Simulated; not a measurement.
# How long are the bonds of PbSe₀.₈₇₅S₀.₁₂₅?

A rock-salt alloy, PbSe₀.₈₇₅S₀.₁₂₅, in a cell of 32 atoms. Calculated with the LDA functional (a plane-wave cutoff of 420 eV and 4 × 2 × 2 k-points). The mixed sites were filled with the most evenly mixed of several hundred random fillings, and cell and atoms were relaxed.

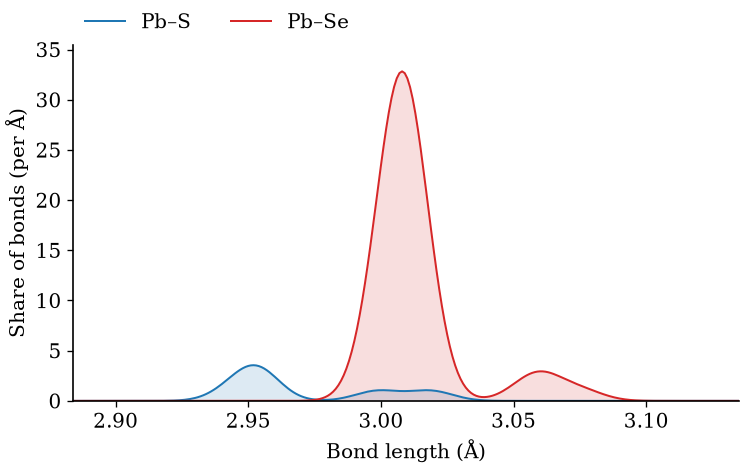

Pb–S bonds average 2.970 Å and Pb–Se bonds 3.013 Å. The mean over all bonds is 3.008 Å. The curves are smoothed by 0.008 Å.

Cost of the run (cell relaxation, LDA, Pb8Se7S, 32 atoms, k-mesh 4×2×2, cutoff 420 eV): 6.6 min of wall time on 4 threads of Arm Neoverse V1, shared host.
